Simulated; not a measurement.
# Surface bands of Ta(100), 15 layers

Aim: the slab bands of Ta(100), 15 layers, with their weight on the outer layers.

Method: plane-wave DFT, PBE, built-in PAW, in the first sound run; inputs show where later runs differ.

**What experiment says.**

“Anisotropic work function of elemental crystals” (2019, arxiv:1902.07811) quotes from earlier work for Ta (clean (100) face, a compiled value): work function (clean (100) face, a compiled value) 4.1 eV.

## (1) The starting structure

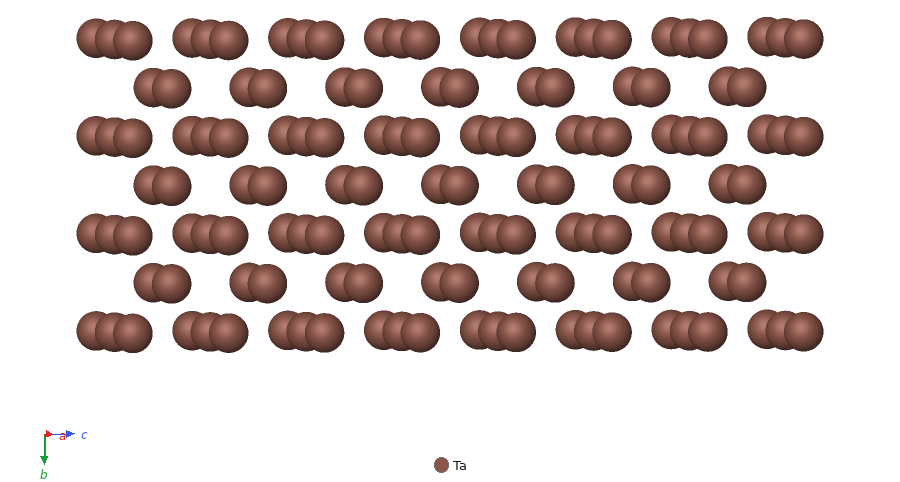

The cell as given, from the side, with the c axis across the page (tantalum brown). 2×3×1 cells are drawn. Some periodic images of atoms are drawn too.

The cell holds 15 atoms: 15 Ta. Its edges and angles: a = 3.310 Å, b = 3.310 Å, c = 41.170 Å, α = 90.0°, β = 90.0°, γ = 90.0°. Vacuum lies along c.

## (2) Relaxation

The structure is relaxed first, because levels and dipoles at a surface follow the positions of the outer atoms.

input.yaml reads:

```yaml
crystal:
  lattice:
    - [3.31, 0.0, 0.0]
    - [0.0, 3.31, 0.0]
    - [0.0, 0.0, 41.17]
  atoms:
    - { symbol: Ta, position: [0.0, 0.0, 0.2186057809] }
    - { symbol: Ta, position: [0.5, 0.5, 0.2588049551] }
    - { symbol: Ta, position: [0.0, 0.0, 0.2990041292] }
    - { symbol: Ta, position: [0.5, 0.5, 0.3392033034] }
    - { symbol: Ta, position: [0.0, 0.0, 0.3794024775] }
    - { symbol: Ta, position: [0.5, 0.5, 0.4196016517] }
    - { symbol: Ta, position: [0.0, 0.0, 0.4598008258] }
    - { symbol: Ta, position: [0.5, 0.5, 0.5] }
    - { symbol: Ta, position: [0.0, 0.0, 0.5401991742] }
    - { symbol: Ta, position: [0.5, 0.5, 0.5803983483] }
    - { symbol: Ta, position: [0.0, 0.0, 0.6205975225] }
    - { symbol: Ta, position: [0.5, 0.5, 0.6607966966] }
    - { symbol: Ta, position: [0.0, 0.0, 0.7009958708] }
    - { symbol: Ta, position: [0.5, 0.5, 0.7411950449] }
    - { symbol: Ta, position: [0.0, 0.0, 0.7813942191] }
kpoints:
  mp_grid: { grid: [12, 12, 1] }
hamiltonian:
  xc: pbe
scf:
  occupations: { method: fermi_dirac, width: 0.1 }
  convergence: { dr2_threshold: 1.0e-08 }
efield:
  axis: 3
  dipole_correction: true
  ramp_position: 0.97
  ramp_width: 0.06
relax:
  f_tol: 0.01
  max_steps: 60
  constraints: [{ sites: [3, 4, 5, 6, 7, 8, 9, 10, 11] }]
output:
  write_potential: true
  write_density: true
  volumetric_format: npy
```

The run is started by

```console
dft run input.yaml --threads 4 --pin off --max-ram 12288MiB --backend cpu --events-out ev --progress --plain --runs-dir out
```

Numbers of over 12 decimals in the logs are rounded to 6 here.

Output:

```text
Engine: dft, aarch64-unknown-linux-gnu
Pseudopotentials: kind: paw
Pseudopotential: Ta, paw, valence charge 13, recommended cutoff 420 eV (normal), Ta.paw
Functional definition: PBE
  parameter kappa = 0.804
  parameter beta = 0.066725
  exchange = pbe_x(kappa = kappa, mu = beta*pi^2/3)
  correlation = pbe_c(beta = beta)
Crystal: 15 atoms, lattice volume = 451.063 Å³
Basis set: ecut = 420 eV, 8897 PW (Γ), exchange–correlation on 48×48×576 points (8 copies of the dense FFT grid, shifted against one another)
Bands: 117, of which v1, the nominal top of the filled ones, is band 98 counted from 1 (97 counted from 0)
Symmetry: 8 space group operations
k-points: 28 of 144
Non-local potential: Ta, projectors of the file, l = 0: 3, l = 1: 2, l = 2: 2, l = 3: 1
PAW form: soft (Blöchl's): semilocal exchange-correlation on the pseudo side does not see the compensation charge
PAW one-centre angular grid: Ta, 590 points (default); XC on 64 Gauss nodes
Initial density: superposition of atomic densities (neutral atoms: chi_scale 0, normalization atom), corrected by the library's trained network
Initial wavefunctions: pseudopotential atomic-orbital guess
Functional: x = pbe(κ = 0.804, μ = 0.219515), c = pbe(β = 0.066725)
SCF iter   1: F=—  HF=-148980.756471 eV  |F-HF|=—  |Δ(HF+E_count)|=         —  Δρ=1.15e-2  dr2=6.03e1  ethr=1.77e-3  p=-0.000 e·Å  D=-7.01e-14 V/Å  ΔV_dip=0.00 eV  dr2_dipole=1.01e-6  V_vac-E_F(+/−)=4.48/4.48 eV  ⟨swp⟩=8.2  Hψ=14908  notcnv=0  defer=19
efield: sawtooth ramp at fractional position 0.9700 (set: `efield.ramp_position`, or a place that a band, a saddle search or an elastic batch's reference lends), width 0.0600; the density the first Hamiltonian is built on has a dipole p = -0.000 e·Å; the dipole correction subtracts the counter field D = -7.01e-14 V/Å, which shifts the + side's vacuum level by +0.00 eV against the − side's; the planar-averaged density in the ramp window peaks in size at 4.2e-5 e/Å³
preconditioner: auto → LDOS  [metal: Δε(μ)=0.003 eV  Ē_g=3.880 eV  σ=0.100 eV  W_gap=0.01  n_scr=106 (ndim 8)  ℏωp=15.1 eV  f_vac=0.352  D(μ)=17.13/eV (n_scr^D=126)  β→1.0]
SCF iter   2: F=—  HF=-148980.362582 eV  |F-HF|=—  |Δ(HF+E_count)|=   3.94e-1  Δρ=4.04e-3  dr2=1.52e0  ethr=1.77e-3  p=-0.000 e·Å  D=-3.11e-5 V/Å  ΔV_dip=0.00 eV  dr2_dipole=5.56e-6  V_vac-E_F(+/−)=3.71/3.71 eV  ⟨swp⟩=3.9  Hψ=4670  notcnv=0  defer=13
SCF iter   3: F=—  HF=-148980.329803 eV  |F-HF|=—  |Δ(HF+E_count)|=   3.28e-2  Δρ=1.31e-3  dr2=1.59e-1  ethr=7.78e-4  p=-0.000 e·Å  D=-2.88e-6 V/Å  ΔV_dip=0.00 eV  dr2_dipole=4.61e-9  V_vac-E_F(+/−)=4.00/4.00 eV  ⟨swp⟩=2.9  Hψ=3833  notcnv=0  defer=14
SCF iter   4: F=—  HF=-148980.328215 eV  |F-HF|=—  |Δ(HF+E_count)|=   1.59e-3  Δρ=2.64e-4  dr2=9.79e-4  ethr=8.17e-5  p=-0.000 e·Å  D=-5.11e-6 V/Å  ΔV_dip=0.00 eV  dr2_dipole=1.32e-8  V_vac-E_F(+/−)=3.96/3.96 eV  ⟨swp⟩=1.3  Hψ=3348  notcnv=0  defer=14
SCF iter   5: F=—  HF=-148980.328021 eV  |F-HF|=—  |Δ(HF+E_count)|=   1.94e-4  Δρ=1.44e-4  dr2=5.57e-4  ethr=5.02e-7  p=-0.000 e·Å  D=-1.53e-6 V/Å  ΔV_dip=0.00 eV  dr2_dipole=2.07e-10  V_vac-E_F(+/−)=3.98/3.98 eV  ⟨swp⟩=3.0  Hψ=6469  notcnv=0  defer=14
SCF iter   6: F=—  HF=-148980.328012 eV  |F-HF|=—  |Δ(HF+E_count)|=   9.07e-6  Δρ=4.95e-5  dr2=9.43e-5  ethr=2.86e-7  p=-0.000 e·Å  D=-5.42e-7 V/Å  ΔV_dip=0.00 eV  dr2_dipole=3.98e-11  V_vac-E_F(+/−)=3.99/3.99 eV  ⟨swp⟩=1.8  Hψ=3624  notcnv=0  defer=14
SCF iter   7: F=—  HF=-148980.328020 eV  |F-HF|=—  |Δ(HF+E_count)|=   7.79e-6  Δρ=1.25e-5  dr2=3.52e-6  ethr=4.84e-8  p=0.000 e·Å  D=2.78e-8 V/Å  ΔV_dip=-0.00 eV  dr2_dipole=2.46e-11  V_vac-E_F(+/−)=3.99/3.99 eV  ⟨swp⟩=2.0  Hψ=3919  notcnv=0  defer=14
SCF iter   8: F=—  HF=-148980.328552 eV  |F-HF|=—  |Δ(HF+E_count)|=   5.32e-4  Δρ=3.75e-6  dr2=2.20e-7  ethr=1.81e-9  p=0.000 e·Å  D=8.36e-8 V/Å  ΔV_dip=-0.00 eV  dr2_dipole=6.24e-15  V_vac-E_F(+/−)=4.00/4.00 eV  ⟨swp⟩=2.1  Hψ=4689  notcnv=0  defer=14
SCF iter   9: F=—  HF=-148980.328552 eV  |F-HF|=—  |Δ(HF+E_count)|=   5.79e-8  Δρ=1.15e-6  dr2=2.07e-8  ethr=1.13e-10  p=0.000 e·Å  D=3.62e-8 V/Å  ΔV_dip=-0.00 eV  dr2_dipole=7.76e-13  V_vac-E_F(+/−)=4.00/4.00 eV  ⟨swp⟩=2.8  Hψ=6256  notcnv=0  defer=14
SCF iter  10: F=-148980.328552 eV  HF=-148980.328552 eV  |F-HF|=1.60e-9  |Δ(HF+E_count)|=   4.10e-9  Δρ=2.94e-7  dr2=2.91e-9  ethr=5.13e-12  p=0.000 e·Å  D=1.76e-8 V/Å  ΔV_dip=-0.00 eV  dr2_dipole=8.29e-14  V_vac-E_F(+/−)=4.00/4.00 eV  ⟨swp⟩=10.5  Hψ=23128  notcnv=0
SCF 1 converged in 10 iterations: F = -148980.328552 eV  dr2 = 2.91e-9
  greatest PAW one-centre occupation: 0.999 electrons in one spin orbital (limit 2), on the Ta atom at site 4 (counted from 0), in its partial waves of l = 0
relax step   1: F+E_penalty+E_count = -148980.32855234 eV  Δ(F+E_penalty+E_count) = +0.000e0 eV  max|allowed force component| = 1.250e0 eV/Å  Δτ_max = 0.0000 Å  (10 SCF iters, accepted)
Initial density: handed on by an earlier stage of this run
Initial wavefunctions: those handed on with the density
SCF iter   1: F=—  HF=-148981.196223 eV  |F-HF|=—  |Δ(HF+E_count)|=         —  Δρ=1.95e-2  dr2=2.66e1  ethr=3.10e-3  p=0.000 e·Å  D=1.76e-8 V/Å  ΔV_dip=-0.00 eV  dr2_dipole=5.14e-9  V_vac-E_F(+/−)=4.00/4.00 eV  ⟨swp⟩=7.3  Hψ=9050  notcnv=0  defer=12
efield: sawtooth ramp at fractional position 0.9700 (set: `efield.ramp_position`, or a place that a band, a saddle search or an elastic batch's reference lends), width 0.0600; the density the first Hamiltonian is built on has a dipole p = 0.000 e·Å; the dipole correction subtracts the counter field D = 1.76e-8 V/Å, which shifts the + side's vacuum level by -0.00 eV against the − side's; the planar-averaged density in the ramp window peaks in size at 7.4e-6 e/Å³
preconditioner: auto → LDOS  [metal: Δε(μ)=0.009 eV  Ē_g=3.937 eV  σ=0.100 eV  W_gap=0.02  n_scr=106 (ndim 8)  ℏωp=15.1 eV  f_vac=0.363  D(μ)=18.09/eV (n_scr^D=146)  β→1.0]
SCF iter   2: F=—  HF=-148980.407408 eV  |F-HF|=—  |Δ(HF+E_count)|=   7.89e-1  Δρ=7.43e-3  dr2=5.66e-1  ethr=3.10e-3  p=-0.000 e·Å  D=-1.09e-7 V/Å  ΔV_dip=0.00 eV  dr2_dipole=6.62e-9  V_vac-E_F(+/−)=3.80/3.80 eV  ⟨swp⟩=4.1  Hψ=5513  notcnv=2  defer=18
SCF iter   3: F=—  HF=-148980.351392 eV  |F-HF|=—  |Δ(HF+E_count)|=   5.60e-2  Δρ=2.85e-3  dr2=1.61e-1  ethr=2.90e-4  p=-0.000 e·Å  D=-6.15e-7 V/Å  ΔV_dip=0.00 eV  dr2_dipole=3.33e-10  V_vac-E_F(+/−)=3.84/3.84 eV  ⟨swp⟩=3.1  Hψ=6443  notcnv=0  defer=18
[...]
SCF 3 converged in 10 iterations: F = -148980.610046 eV  dr2 = 2.21e-9
  greatest PAW one-centre occupation: 1.000 electrons in one spin orbital (limit 2), on the Ta atom at site 1 (counted from 0), in its partial waves of l = 0
relax step   3: F+E_penalty+E_count = -148980.61004572 eV  Δ(F+E_penalty+E_count) = -2.791e-1 eV  max|allowed force component| = 8.373e-2 eV/Å  Δτ_max = 0.1211 Å  (10 SCF iters, accepted)
[...]
relax step   4: F+E_penalty+E_count = -148980.61162232 eV  Δ(F+E_penalty+E_count) = -1.577e-3 eV  max|allowed force component| = 1.662e-2 eV/Å  Δτ_max = 0.0192 Å  (8 SCF iters, accepted)
SCF iter   1: F=—  HF=-148980.611504 eV  |F-HF|=—  |Δ(HF+E_count)|=         —  Δρ=4.75e-4  dr2=1.25e-2  ethr=1.12e-4  p=-0.000 e·Å  D=-9.01e-10 V/Å  ΔV_dip=0.00 eV  dr2_dipole=1.35e-14  V_vac-E_F(+/−)=3.81/3.81 eV  ⟨swp⟩=1.9  Hψ=4113  notcnv=0  defer=16
efield: sawtooth ramp at fractional position 0.9700 (set: `efield.ramp_position`, or a place that a band, a saddle search or an elastic batch's reference lends), width 0.0600; the density the first Hamiltonian is built on has a dipole p = -0.000 e·Å; the dipole correction subtracts the counter field D = -9.01e-10 V/Å, which shifts the + side's vacuum level by +0.00 eV against the − side's; the planar-averaged density in the ramp window peaks in size at 1.1e-6 e/Å³
preconditioner: auto → LDOS  [metal: Δε(μ)=0.019 eV  Ē_g=3.878 eV  σ=0.100 eV  W_gap=0.05  n_scr=106 (ndim 8)  ℏωp=15.1 eV  f_vac=0.358  D(μ)=17.15/eV (n_scr^D=126)  β→1.0]
SCF iter   2: F=—  HF=-148980.611344 eV  |F-HF|=—  |Δ(HF+E_count)|=   1.60e-4  Δρ=2.47e-4  dr2=3.24e-3  ethr=6.40e-6  p=0.000 e·Å  D=7.45e-8 V/Å  ΔV_dip=-0.00 eV  dr2_dipole=1.07e-12  V_vac-E_F(+/−)=3.80/3.80 eV  ⟨swp⟩=1.7  Hψ=4002  notcnv=0  defer=16
SCF iter   3: F=—  HF=-148980.611229 eV  |F-HF|=—  |Δ(HF+E_count)|=   1.15e-4  Δρ=6.13e-5  dr2=1.44e-4  ethr=1.66e-6  p=0.000 e·Å  D=4.11e-8 V/Å  ΔV_dip=-0.00 eV  dr2_dipole=5.44e-12  V_vac-E_F(+/−)=3.81/3.81 eV  ⟨swp⟩=2.0  Hψ=3756  notcnv=0  defer=16
SCF iter   4: F=—  HF=-148980.611221 eV  |F-HF|=—  |Δ(HF+E_count)|=   8.33e-6  Δρ=1.34e-5  dr2=4.07e-6  ethr=7.36e-8  p=0.000 e·Å  D=1.17e-8 V/Å  ΔV_dip=-0.00 eV  dr2_dipole=1.31e-12  V_vac-E_F(+/−)=3.81/3.81 eV  ⟨swp⟩=2.0  Hψ=4616  notcnv=0  defer=16
SCF iter   5: F=—  HF=-148980.611776 eV  |F-HF|=—  |Δ(HF+E_count)|=   5.55e-4  Δρ=3.56e-6  dr2=2.27e-7  ethr=2.09e-9  p=0.000 e·Å  D=6.14e-9 V/Å  ΔV_dip=-0.00 eV  dr2_dipole=2.66e-12  V_vac-E_F(+/−)=3.81/3.81 eV  ⟨swp⟩=2.5  Hψ=5817  notcnv=0  defer=16
SCF iter   6: F=—  HF=-148980.611776 eV  |F-HF|=—  |Δ(HF+E_count)|=   7.31e-8  Δρ=8.89e-7  dr2=2.12e-8  ethr=1.16e-10  p=0.000 e·Å  D=7.82e-9 V/Å  ΔV_dip=-0.00 eV  dr2_dipole=1.52e-13  V_vac-E_F(+/−)=3.81/3.81 eV  ⟨swp⟩=2.2  Hψ=4409  notcnv=0  defer=16
SCF iter   7: F=-148980.611776 eV  HF=-148980.611776 eV  |F-HF|=5.24e-10  |Δ(HF+E_count)|=   3.84e-9  Δρ=3.19e-7  dr2=2.42e-9  ethr=5.13e-12  p=0.000 e·Å  D=2.74e-9 V/Å  ΔV_dip=-0.00 eV  dr2_dipole=1.47e-13  V_vac-E_F(+/−)=3.81/3.81 eV  ⟨swp⟩=10.4  Hψ=22828  notcnv=0
SCF 5 converged in 7 iterations: F = -148980.611776 eV  dr2 = 2.42e-9
relax step   5: F+E_penalty+E_count = -148980.61177569 eV  Δ(F+E_penalty+E_count) = -1.534e-4 eV  max|allowed force component| = 7.795e-4 eV/Å  Δτ_max = 0.0063 Å  (7 SCF iters, accepted)
NSCF: frozen V_eff on 28 k-points
the band table was solved once a step of the walk had ended and its energy, with any forces and stress, was formed, with the checks that follow a solve (15363 applications of the Hamiltonian). They found nothing against the state; the energy, forces and stress were not computed again (output.eigenvalues in the input reference)
WARN: The output density's exchange-correlation potential varies sharply where the density is thin. Do not read a vacuum level from v_tot or v_xc, or from such a field of the output density. On a cell that repeats whose density bears no net charge and no dipole along the vacuum's axis use v_es (v_loc + v_h of the components); under efield.dipole_correction with no amplitude use v_es + v_field, which holds any externa [...]
SCF converged after 7 iterations
Free energy (F): -148980.611776 eV
Harris-Foulkes:  -148980.611776 eV  (|F-HF|=5.24e-10)
Internal energy: -148980.038758 eV  (E = F + TS)
E sigma→0 (E₀):  -148980.325267 eV
Entropy (-TS):   -0.573018 eV (-38.201 meV/atom)
Fermi energy:    9.785149 eV
Dipole field:    D = -0.000000 V/Å  (p = -0.000001 e·Å, saw-weighted, corrected)
Work function:   Φ+ = 3.8080 eV   Φ− = 3.8080 eV
Levels:          The Fermi level and band energies are counted from a zero that moves with the ramp; work functions are not
--- Per-component energies (eV) ---
  E_band       = -3300.268658
  E_kinetic    = 5481.670675
  E_local      = -349960.756680  (includes V_loc(G=0)·N_el)
  E_nonlocal   = 223.146487
  E_hartree    = 172851.667156
  E_xc         = -3271.950707
  E_vxc        = -3054.079706  (∫ρ·V_xc dr)
  E_paw        = -125948.982467  (= ΣΔE_a)
  E_vpaw       = -1693.612622  (= ΣTr[D̂ρ^β])
  E_aug_tail   = 0.002100  (compensation charges beyond the density's cutoff)
  E_efield     = 0.000000  (sawtooth field / dipole correction)
  E_vefield    = -0.000000  (∫n·V_field dr)
  E_ewald      = 151645.164677
  E_smearing   = -0.573018  (= −TS)
  E_closure    = -0.000000  (closes the sum)
  Σ components = -148980.611776   (vs F -148980.611776, Δ=0.00e0)
--- Forces (eV/Å), atoms counted from 1 ---
  atom   1  Ta     0.00000000     0.00000000     0.00062735
  atom   2  Ta    -0.00000000     0.00000000     0.00012258
  atom   3  Ta     0.00000000     0.00000000     0.00077802
  atom   4  Ta     0.00000000     0.00000000     0.04192089
  atom   5  Ta    -0.00000000     0.00000000    -0.17458267
  atom   6  Ta     0.00000000     0.00000000    -0.05263695
  atom   7  Ta     0.00000000     0.00000000     0.09431196
  atom   8  Ta    -0.00000000     0.00000000     0.00000018
  atom   9  Ta    -0.00000000     0.00000000    -0.09431228
  atom  10  Ta     0.00000000     0.00000000     0.05263701
  atom  11  Ta     0.00000000     0.00000000     0.17458268
  atom  12  Ta     0.00000000     0.00000000    -0.04192150
  atom  13  Ta     0.00000000     0.00000000    -0.00077952
  atom  14  Ta     0.00000000     0.00000000    -0.00012054
  atom  15  Ta     0.00000000     0.00000000    -0.00062681
  max |Σ_I F_I| component: 4.00e-7 eV/Å
--- Band table (eV; the first three rows and the last of 28) ---
  k-point 0: bands = [... 94 lower, 10.4409, 10.4673, 10.4673, 10.4860, 10.4860, 10.5386, 10.5386, 10.6314, ... 15 higher]
  k-point 1: bands = [... 94 lower, 10.2762, 10.3514, 10.3676, 10.4486, 10.4728, 10.6596, 10.6742, 10.6790, ... 15 higher]
  k-point 2: bands = [... 94 lower, 9.9753, 10.0940, 10.1195, 10.2415, 10.3324, 10.3784, 10.5439, 10.9149, ... 15 higher]
  k-point 27: bands = [... 94 lower, 9.2174, 9.6641, 9.6641, 10.1786, 10.1786, 10.7001, 10.7001, 11.1377, ... 15 higher]
--- Relaxed structure (5 steps of the walk, 5 accepted, 0 SCFs on fresh bases) ---
  F+E_penalty+E_count = -148980.61177569 eV   max|allowed force component| = 7.795e-4 eV/Å
  atoms:
    - { symbol: Ta, position: [0, 0.0, 0.221887] }
    - { symbol: Ta, position: [0.5, 0.5, 0.257343] }
    - { symbol: Ta, position: [0, 0.0, 0.297700] }
    - { symbol: Ta, position: [0.5, 0.5, 0.3392033034] }
    - { symbol: Ta, position: [0.0, 0.0, 0.3794024775] }
    - { symbol: Ta, position: [0.5, 0.5, 0.4196016517] }
    - { symbol: Ta, position: [0.0, 0.0, 0.4598008258] }
    - { symbol: Ta, position: [0.5, 0.5, 0.5] }
    - { symbol: Ta, position: [0.0, 0.0, 0.5401991742] }
    - { symbol: Ta, position: [0.5, 0.5, 0.580398] }
    - { symbol: Ta, position: [0.0, 0.0, 0.6205975225] }
    - { symbol: Ta, position: [0.5, 0.5, 0.660797] }
    - { symbol: Ta, position: [0, 0.0, 0.702300] }
    - { symbol: Ta, position: [0.5, 0.5, 0.742657] }
    - { symbol: Ta, position: [0, 0.0, 0.778113] }
```

The job ended after 3.9 min (4 threads of Arm Neoverse V2, shared host; peak memory 1.9 GiB; 15 min of CPU time).

Step by step:

```tsv
step	energy less that of the first step (eV)	largest force component (eV/Å)
1	0.0000	1.2502
2	-0.0024	1.6324
3	-0.2815	0.0837
4	-0.2831	0.0166
5	-0.2832	0.0008
```

The run keeps the 8 symmetry operations that it works with, so distortions that break them were not tested.

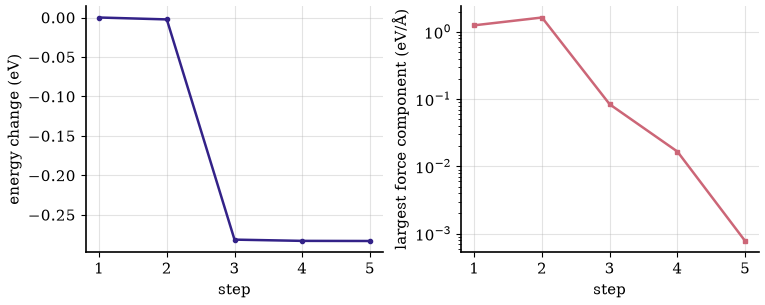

Energy and largest force along the relaxation.

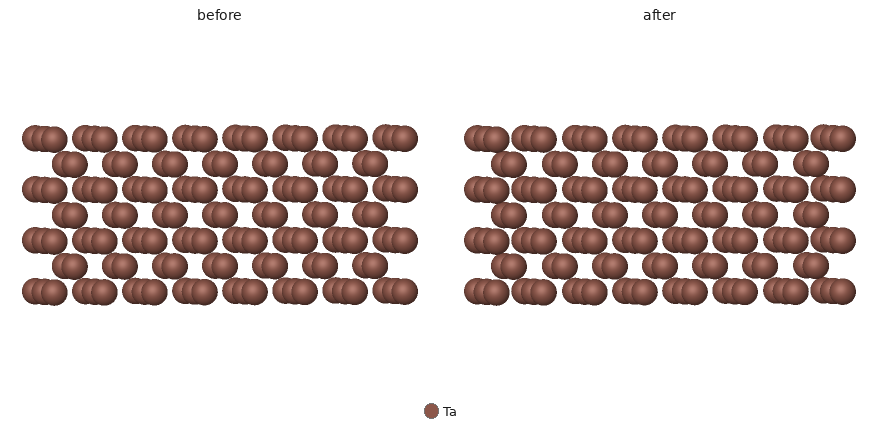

Before and after, at one scale.

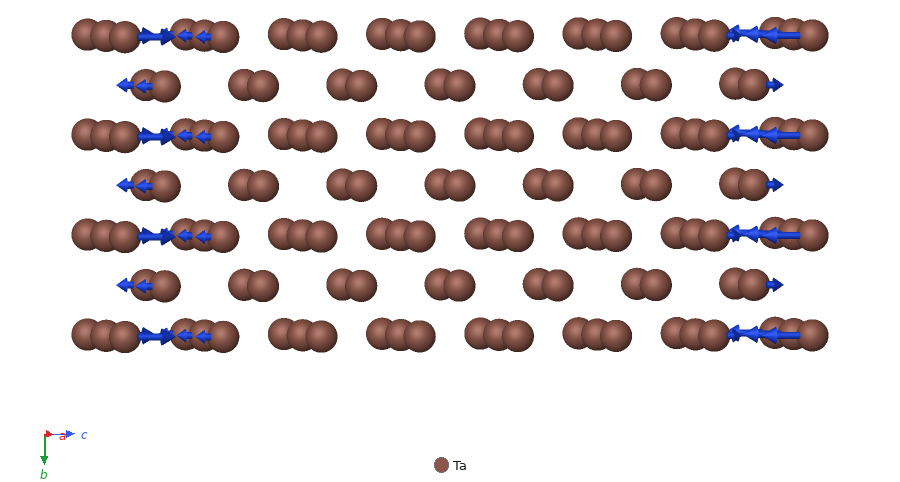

Displacements in the relaxation, exaggerated; the longest in the cell stands for 0.14 Å. 2×3×1 cells are drawn. Some periodic images of atoms are drawn too.

The atoms that moved most (Å):

```tsv
atom	dx	dy	dz	length
Ta15	0.000	0.000	-0.135	0.135
Ta1	0.000	0.000	0.135	0.135
Ta2	0.000	0.000	-0.060	0.060
Ta14	0.000	0.000	0.060	0.060
Ta3	0.000	0.000	-0.054	0.054
Ta13	0.000	0.000	0.054	0.054
```

Numbers from this step:

- energy at zero smearing: -148980.3253 eV
- work function, upper face: 3.808 eV

The relaxation took 5 steps and lowered the energy by 0.28 eV; the largest force on the free atoms ends at 7.8e-4 eV/Å.

The work function of the upper face is 3.81 eV.

(Part 1 of 3 ends here.)

[Logs are printed without paths, hosts, clocks, repeated set-up lines and the standing remarks that a program may print on its own settings, such as how far it seeks lower states.]

[Hosts, paths, dates, database ids (printed as entryN), source tags and the programs' standing remarks are cut or masked in the printed files.]

[Maps of the electrostatic potential energy from the program leave out the sawtooth potential of an applied field or a dipole correction, so their vacuum need not be flat; planar profiles and work functions include it.]
